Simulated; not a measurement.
System: CaO (Lime, Fm-3m), space group Fm-3m.

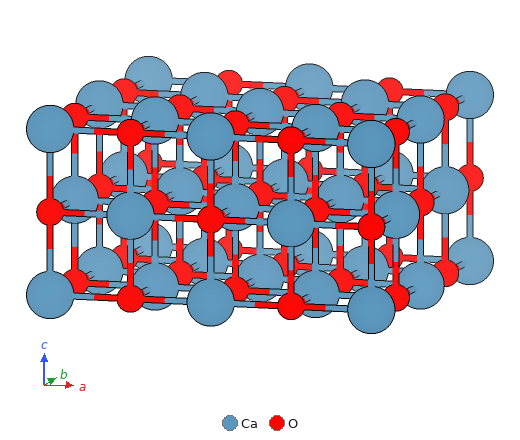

The structure (calcium blue, oxygen red). 2×2×1 conventional cells are drawn. Some periodic images of atoms are drawn too.

```yaml
crystal:
  lattice:
    - [0.00000, 2.35368, 2.35368]
    - [2.35368, 0.00000, 2.35368]
    - [2.35368, 2.35368, 0.00000]
  atoms:
    - { symbol: Ca, position: [0.00000, 0.00000, 0.00000] }
    - { symbol: O, position: [0.50000, 0.50000, 0.50000] }
```

Computed with an electronic-structure code: DFT LDA, scalar-relativistic, plane waves, PAW; PAW set soft_1. Run with cutoff 420 eV, 8×8×8 k-mesh, fixed occupations, PAW set soft 1. The PAW files were made for PBE and serve the other functionals too.

Give the Born charge (rows field, columns displacement) at this level of theory.

Neutrality makes the Born charges add up to zero. The most electronegative element, O, alone carries negative charge. Mean Born charge (rows field, columns displacement): Ca1 2.37, O2 -2.37 e.

Born charge (rows field, columns displacement) (e), principal values of the symmetric part by kind of site:

```csv
atom,atoms with these values,low,middle,high,mean
Ca1,1,2.37,2.37,2.37,2.37
O2,1,-2.37,-2.37,-2.37,-2.37
```

In full for O2:

```
-2.37  0.00  0.00
 0.00 -2.37  0.00
 0.00  0.00 -2.37
```

Measured cost: 14 s on 4 threads of Intel Xeon Platinum 8488C (Sapphire Rapids), shared host (DFPT phonons and Raman tensors, LDA, CaO, 2 atoms, k-mesh 8×8×8, cutoff 420 eV).

[Logs are printed without paths, hosts, clocks, repeated set-up lines and the standing remarks that a program may print on its own settings, such as how far it seeks lower states.]

[Hosts, paths, dates, database ids (printed as entryN), source tags and the programs' standing remarks are cut or masked in the printed files.]
